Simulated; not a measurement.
# CH4GeO2: one molecule under many settings

Aim: run CH4GeO2 under a spread of inputs, and see what each costs and gives.

Computed with an electronic-structure code, Gaussian basis. Level: the settings change from run to run.

## Step 1: The geometry

An earlier PBE0-D4 in a triple-zeta def2 set relaxation fixed the geometry.

SMILES `O=[C](O)[GeH3]`, 8 atoms, charge 0, spin multiplicity 1.

Atoms are counted from 1 here; the program's logs count them from 0.

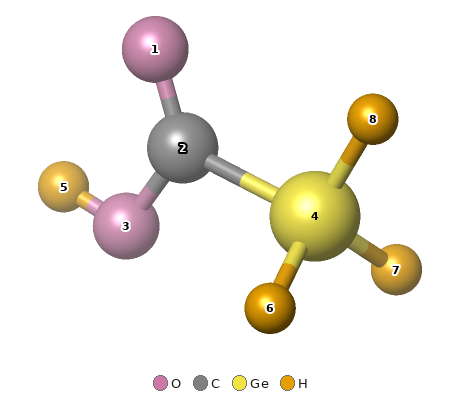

The structure; oxygen pink, carbon grey, germanium yellow, hydrogen amber; atoms are numbered from 1 in the order of the file.

## Step 2: PBE/aug-cc-pVTZ

This run has charge -1, multiplicity 2, atoms shaken by 0.03 Å, D3(BJ) with three-body dispersion.

File in.yaml:

```yaml
crystal:
  periodic: [false, false, false]
  atoms:
    - {symbol: O, position_ang: [1.027994, -1.288188, 1.116947]}
    - {symbol: C, position_ang: [0.765389, -0.292582, 0.369964]}
    - {symbol: O, position_ang: [1.628283, 0.636076, 0.084086]}
    - {symbol: Ge, position_ang: [-1.106060, 0.034759, -0.374538]}
    - {symbol: H, position_ang: [2.436352, 0.402471, 0.486273]}
    - {symbol: H, position_ang: [-1.566977, 1.344577, 0.155369]}
    - {symbol: H, position_ang: [-1.000301, 0.141682, -1.865297]}
    - {symbol: H, position_ang: [-2.021692, -1.181375, 0.110626]}
basis:
  gaussian: {orbitals: aug-cc-pVTZ}
total_charge: -1
magnetization: {spin_polarized: true, initial_magnetization: 1}
hamiltonian: {xc: {name: PBE}, dispersion: d3bjatm}
```

Run with:

```
$ dft run in.yaml --threads 2 --pin off --events-out ev --progress --plain --max-ram 4352MiB
```

What it wrote:

```text
Functional definition: PBE
  name "PBE"
  cite "Perdew, Burke & Ernzerhof, Phys. Rev. Lett. 77, 3865 (1996) doi:10.1103/PhysRevLett.77.3865"
  parent pbe
  parameter kappa = 0.804
  parameter beta = 0.06672455060314922
  exchange = pbe_x(kappa = kappa, mu = beta*pi^2/3)
  correlation = pbe_c(beta = beta)
1326 factors; their error is unknown
mean field evaluation 1: about -61700.1195 eV, gradient 2.6e1 eV
mean field evaluation 2: about -61694.6315 eV, gradient 4.7e1 eV
mean field evaluation 4: about -61702.8014 eV, gradient 4.6e0 eV
mean field evaluation 8: about -61702.9114 eV, gradient 3.9e-1 eV
mean field evaluation 16: about -61702.8865 eV, gradient 4.2e-3 eV
mean field evaluation 32: about -61702.8865 eV, gradient 1.8e-5 eV
mean field evaluation 64: about -61702.6184 eV, gradient 5.3e-2 eV
a density is far from that of the atoms, so the factors are made again for it
1752 factors; integrals over basis functions are off by at most 1.4e-3 eV
mean field -61702.88635520 eV, -2267.5392498351 hartree, gradient 1.2e-5 eV, S^2 0.750219; 0 other end points of the search recorded, 0 dependent functions left out
reference -61702.88639741 eV, -2267.5392513863 hartree; 30, 29 occupied and 259, 260 virtual orbitals, 1752 factors
Total energy: -61703.01982448 eV, -2267.5441547407 hartree
```

Wall time 75 s (2 threads of Arm Neoverse V1, shared host); peak memory 1.4 GiB.

⟨S²⟩ 0.750.

## Step 3: SPW92/def2-SVPD

Set apart from the defaults: finite nuclei.

File in.yaml:

```yaml
crystal:
  periodic: [false, false, false]
  atoms:
    - {symbol: O, position_ang: [1.015850, -1.259004, 1.052425]}
    - {symbol: C, position_ang: [0.719242, -0.310078, 0.383549]}
    - {symbol: O, position_ang: [1.598341, 0.651081, 0.049391]}
    - {symbol: Ge, position_ang: [-1.098323, 0.049155, -0.364195]}
    - {symbol: H, position_ang: [2.451514, 0.409299, 0.446519]}
    - {symbol: H, position_ang: [-1.607192, 1.379588, 0.202968]}
    - {symbol: H, position_ang: [-0.994094, 0.137262, -1.891267]}
    - {symbol: H, position_ang: [-1.993338, -1.114504, 0.064710]}
basis:
  gaussian: {orbitals: def2-SVPD, nuclear_model: gaussian}
hamiltonian: {xc: {name: SPW92}}
output: {forces: true}
```

Launched as before.

What it wrote:

```text
Functional definition: SPW92
  name "SPW92"
  cite "Dirac, Proc. Camb. Phil. Soc. 26, 376 (1930) doi:10.1017/S0305004100016108"
  cite "Slater, Phys. Rev. 81, 385 (1951) doi:10.1103/PhysRev.81.385"
  cite "Perdew & Wang, Phys. Rev. B 45, 13244 (1992) doi:10.1103/PhysRevB.45.13244"
  exchange = slater_x
  correlation = pw_c
1204 factors; their error is unknown
mean field evaluation 1: about -61571.5018 eV, gradient 6.4e1 eV
mean field evaluation 2: about -61538.4330 eV, gradient 1.4e2 eV
mean field evaluation 4: about -61577.9475 eV, gradient 1.7e1 eV
mean field evaluation 8: about -61578.4441 eV, gradient 6.8e-2 eV
mean field evaluation 16: about -61578.3942 eV, gradient 7.1e-5 eV
mean field -61578.39419359 eV, -2262.9642472797 hartree, gradient 7.1e-5 eV, S^2 0.000000; 0 other end points of the search recorded, 0 dependent functions left out
the calculation of the forces begins
reference -61578.39423862 eV, -2262.9642489346 hartree; 29, 29 occupied and 107, 107 virtual orbitals, 1204 factors
Total energy: -61578.39423862 eV, -2262.9642489346 hartree
Atom 0 at     1.015850    -1.259004     1.052425 Å, force     0.157232    -0.520092     0.365012 eV/Å
Atom 1 at     0.719242    -0.310078     0.383549 Å, force    -0.277970     0.646655    -0.477509 eV/Å
Atom 2 at     1.598341     0.651081     0.049391 Å, force    -0.766586     0.049373    -0.253344 eV/Å
Atom 3 at    -1.098323     0.049155    -0.364195 Å, force     0.265951    -0.039147     0.099682 eV/Å
Atom 4 at     2.451514     0.409299     0.446519 Å, force     0.657916    -0.157060     0.287950 eV/Å
Atom 5 at    -1.607192     1.379588     0.202968 Å, force    -0.019584     0.074251     0.023524 eV/Å
Atom 6 at    -0.994094     0.137262    -1.891267 Å, force     0.010145     0.014170    -0.078440 eV/Å
Atom 7 at    -1.993338    -1.114504     0.064710 Å, force    -0.027104    -0.068150     0.033124 eV/Å
Dipole moment:     0.004714     0.255681    -0.155384 e Å
```

Run time: 1.4 s. Hardware: 2 threads of Arm Neoverse V1, shared host.

Largest force 0.851 eV/Å, dipole 1.44 D.

## Step 4: CCSD/cc-pVTZ

Options: atoms shaken by 0.08 Å, density fitting with cc-pVTZ-jkfit, correlated electrons set to all.

File in.yaml:

```yaml
crystal:
  periodic: [false, false, false]
  atoms:
    - {symbol: O, position_ang: [1.034767, -1.157591, 1.019962]}
    - {symbol: C, position_ang: [0.723461, -0.278505, 0.435642]}
    - {symbol: O, position_ang: [1.699678, 0.532301, 0.221912]}
    - {symbol: Ge, position_ang: [-1.117813, -0.059326, -0.443021]}
    - {symbol: H, position_ang: [2.406384, 0.456585, 0.436621]}
    - {symbol: H, position_ang: [-1.675876, 1.260020, 0.219177]}
    - {symbol: H, position_ang: [-0.867525, 0.313313, -1.987167]}
    - {symbol: H, position_ang: [-2.074628, -1.222340, 0.093190]}
basis:
  gaussian: {orbitals: cc-pVTZ, fitting: {mean_field: cc-pVTZ-jkfit}}
hamiltonian: {xc: {name: HF}}
correlation: {method: ccsd, electrons: all}
```

Launched as before.

What it wrote:

```text
Functional definition: HF
  name "HF"
  cite "Fock, Z. Phys. 61, 126 (1930) doi:10.1007/BF01340294"
  parent pbe
  exchange = exact_x
  correlation = 0
564 factors; integrals over basis functions are off by at most 7.4e-1 eV
mean field evaluation 1: about -61637.4927 eV, gradient 4.6e1 eV
mean field evaluation 2: about -61640.2075 eV, gradient 2.7e1 eV
mean field evaluation 4: about -61641.3112 eV, gradient 1.7e0 eV
mean field evaluation 8: about -61641.3188 eV, gradient 3.0e-6 eV
mean field -61641.31877574 eV, -2265.2766830219 hartree, gradient 3.0e-6 eV, S^2 0.000000; 0 other end points of the search recorded, 0 dependent functions left out
reference -61641.31877574 eV, -2265.2766830219 hartree; 29, 29 occupied and 160, 160 virtual orbitals, 564 factors
second order -24.95237998 eV of doubles, -0.00000000 eV of singles
cycle   1  -24.62444241 eV  change    3.3e-1 eV  update   1.1e-1
cycle   2  -25.33826668 eV  change   -7.1e-1 eV  update   3.4e-2
cycle   3  -25.46047217 eV  change   -1.2e-1 eV  update   1.7e-2
cycle   4  -25.43756012 eV  change    2.3e-2 eV  update   4.1e-3
cycle   5  -25.43632600 eV  change    1.2e-3 eV  update   2.0e-3
cycle   6  -25.43750710 eV  change   -1.2e-3 eV  update   5.9e-4
cycle   7  -25.43715822 eV  change    3.5e-4 eV  update   2.5e-4
cycle   8  -25.43707918 eV  change    7.9e-5 eV  update   8.5e-5
cycle   9  -25.43710767 eV  change   -2.8e-5 eV  update   3.6e-5
Total energy: -61666.75588341 eV, -2266.2114794869 hartree
```

It took 98 s on 2 threads of Arm Neoverse V1, shared host; peak memory 3.1 GiB.

T1 0.010.

## Step 5: LC-wPBE/cc-pVDZ

This run has multiplicity 3, atoms shaken by 0.03 Å, high accuracy.

File in.yaml:

```yaml
crystal:
  periodic: [false, false, false]
  atoms:
    - {symbol: O, position_ang: [1.044289, -1.271647, 1.033238]}
    - {symbol: C, position_ang: [0.698125, -0.320163, 0.426456]}
    - {symbol: O, position_ang: [1.565998, 0.660946, 0.059996]}
    - {symbol: Ge, position_ang: [-1.073792, 0.051460, -0.356326]}
    - {symbol: H, position_ang: [2.364805, 0.413006, 0.391316]}
    - {symbol: H, position_ang: [-1.621604, 1.354672, 0.209643]}
    - {symbol: H, position_ang: [-0.976245, 0.117752, -1.832449]}
    - {symbol: H, position_ang: [-2.002333, -1.077459, 0.074107]}
basis:
  gaussian: {orbitals: cc-pVDZ}
magnetization: {spin_polarized: true, initial_magnetization: 2}
hamiltonian: {xc: {name: LC-wPBE}}
accuracy: high
```

Launched as before.

What it wrote:

```text
Functional definition: LC-wPBE
  name "LC-wPBE"
  cite "Vydrov & Scuseria, J. Chem. Phys. 125, 234109 (2006) doi:10.1063/1.2409292"
  cite "Heyd & Scuseria, J. Chem. Phys. 120, 7274 (2004) doi:10.1063/1.1668634"
  cite "Ernzerhof & Perdew, J. Chem. Phys. 109, 3313 (1998) doi:10.1063/1.476928"
  cite "Perdew, Burke & Ernzerhof, Phys. Rev. Lett. 77, 3865 (1996) doi:10.1103/PhysRevLett.77.3865"
  parent pbe
  parameter omega = 0.4/bohr
  exchange = pbe_x_sr(omega) + exact_x_lr(omega)
  correlation = pbe_c
2033 factors; integrals over basis functions are off by at most 4.6e-9 eV
491 factors; integrals over basis functions are off by at most 2.1e-9 eV
mean field evaluation 1: about -61694.5750 eV, gradient 2.9e1 eV
mean field evaluation 2: about -61695.2246 eV, gradient 3.0e1 eV
mean field evaluation 4: about -61698.1187 eV, gradient 2.5e0 eV
mean field evaluation 8: about -61698.1907 eV, gradient 3.0e-1 eV
mean field evaluation 16: about -61698.1945 eV, gradient 1.5e-3 eV
mean field evaluation 32: about -61698.1945 eV, gradient 3.1e-7 eV
mean field -61698.19452487 eV, -2267.3668282507 hartree, gradient 7.8e-8 eV, S^2 2.007348; 2 other end points of the search recorded, 0 dependent functions left out
reference -61698.19452487 eV, -2267.3668282507 hartree; 30, 28 occupied and 59, 61 virtual orbitals, 2033 factors
Total energy: -61698.19452487 eV, -2267.3668282507 hartree
```

Run time: 9.5 s. Hardware: 2 threads of Arm Neoverse V1, shared host; peak memory 0.37 GiB.

⟨S²⟩ 2.007.

## Step 6: r2SCAN0/aug-pcseg-2

Options: charge +1, multiplicity 2.

File in.yaml:

```yaml
crystal:
  periodic: [false, false, false]
  atoms:
    - {symbol: O, position_ang: [1.015850, -1.259004, 1.052425]}
    - {symbol: C, position_ang: [0.719242, -0.310078, 0.383549]}
    - {symbol: O, position_ang: [1.598341, 0.651081, 0.049391]}
    - {symbol: Ge, position_ang: [-1.098323, 0.049155, -0.364195]}
    - {symbol: H, position_ang: [2.451514, 0.409299, 0.446519]}
    - {symbol: H, position_ang: [-1.607192, 1.379588, 0.202968]}
    - {symbol: H, position_ang: [-0.994094, 0.137262, -1.891267]}
    - {symbol: H, position_ang: [-1.993338, -1.114504, 0.064710]}
basis:
  gaussian: {orbitals: aug-pcseg-2}
total_charge: 1
magnetization: {spin_polarized: true, initial_magnetization: 1}
hamiltonian: {xc: {name: r2SCAN0}}
```

Launched as before.

What it wrote:

```text
Functional definition: r2SCAN0
  name "r2SCAN0"
  cite "Bursch, Neugebauer, Ehlert & Grimme, J. Chem. Phys. 156, 134105 (2022) doi:10.1063/5.0086040"
  cite "Furness, Kaplan, Ning, Perdew & Sun, J. Phys. Chem. Lett. 11, 8208 (2020) doi:10.1021/acs.jpclett.0c02405"
  cite "Furness, Kaplan, Ning, Perdew & Sun, J. Phys. Chem. Lett. 11, 9248 (2020) doi:10.1021/acs.jpclett.0c03077"
  parent r2scan
  parameter a = 0.25
  parameter k0 = 0.174
  parameter k1 = 0.065
  parameter a1 = 4.9479
  exchange = (1 - a)*r2scan_x(k0 = k0, k1 = k1, a1 = a1) + a*exact_x
  correlation = r2scan_c
1319 factors; their error is unknown
mean field evaluation 1: about -61686.4631 eV, gradient 6.1e1 eV
mean field evaluation 2: about -61543.2749 eV, gradient 1.5e2 eV
mean field evaluation 4: about -61696.7419 eV, gradient 3.8e1 eV
mean field evaluation 8: about -61702.6974 eV, gradient 7.0e-1 eV
mean field evaluation 16: about -61702.9718 eV, gradient 4.5e-3 eV
mean field -61702.97183357 eV, -2267.5423911071 hartree, gradient 8.5e-5 eV, S^2 0.760016; 0 other end points of the search recorded, 0 dependent functions left out
reference -61702.97184782 eV, -2267.5423916309 hartree; 29, 28 occupied and 260, 261 virtual orbitals, 1319 factors
Total energy: -61702.97184782 eV, -2267.5423916309 hartree
```

Wall time 27 s (2 threads of Arm Neoverse V1, shared host); peak memory 1.1 GiB.

⟨S²⟩ 0.760.

(Continued in part 2 of 2.)
